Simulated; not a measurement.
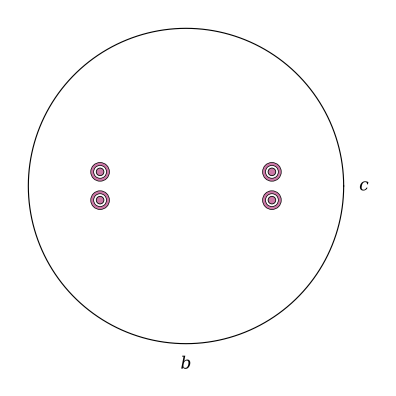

Stereographic projection: filled dots lie in the upper hemisphere, open rings in the lower. The a axis points at the viewer. The poles are all faces of one general form. Computed from the symmetry operations of a computed or model structure of composition ZnAg.

> Identify the point group and its elements.

mmm (D2h), order 8, orthorhombic system: three twofold axes, three mirror planes, an inversion centre.

> Which physical properties does it allow?

It is centrosymmetric, so neither piezoelectric nor pyroelectric; it is not chiral.

Run time: the LDA single point behind this (2 atoms in its input) took 27 s on one thread (processor not recorded). The program was a development build.
